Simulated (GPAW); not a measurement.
# The Y L₃ absorption edge of YSi₂ with and without a core hole

YSi₂, hexagonal, space group P6/mmm (No. 191); a = 3.850 Å and c = 4.140 Å. The absorbing Y atom has 12 Si at 3.04 Å as nearest neighbours. GPAW gave the spectrum, with LDA and dipole transitions into the empty bands. The lines are broadened by a Gaussian of 1.5 eV full width that widens to 3.5 eV at 25 eV.

Both curves are for the same site and scaled to the same mean over the first 20 eV, so a change of the whole doesn't show. Each counts energy from its own Fermi level.

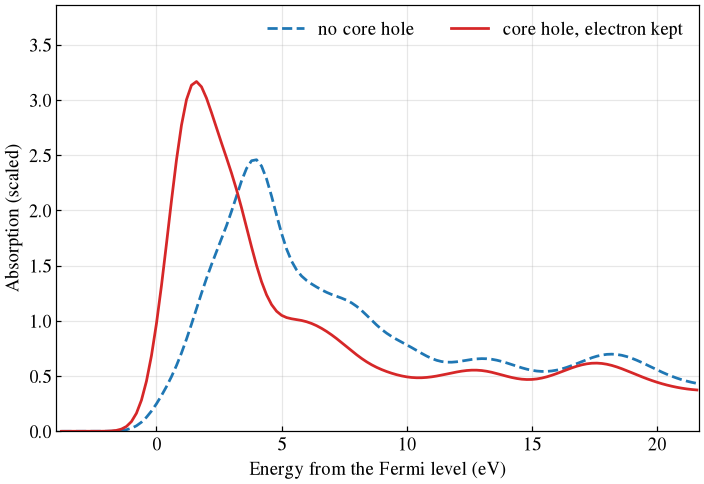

With the hole, the first 6 eV of the scaled curve hold 28 % more weight than without it. Point by point the curves differ by up to 68 % of the greatest height. One expects this: the hole pulls the empty states of its own atom down. Only the L₃ part is shown: the L₂ edge isn't added. Only 5.7 Å part a hole from its images, so a larger cell could change the shape somewhat.

Values given without a source come from calculations.

What the underlying runs cost (GPAW, LDA, YSi2, cutoff 430 eV), all on 4 MPI ranks of Intel Xeon Platinum 8488C (Sapphire Rapids), shared host:

| run | atoms | k-mesh | spectrum's k-mesh | empty bands | core hole | wall time |
| --- | --- | --- | --- | --- | --- | --- |
| SCF | 3 | 7×7×6 | – | – | – | 7.3 s |
| core-level spectrum | 3 | 10×10×8 | 8×8×6 | 40 | – | 67 s |
| core-level spectrum | 9 | 5×5×5 | 5×5×5 | 113 | XCH | 80 s |
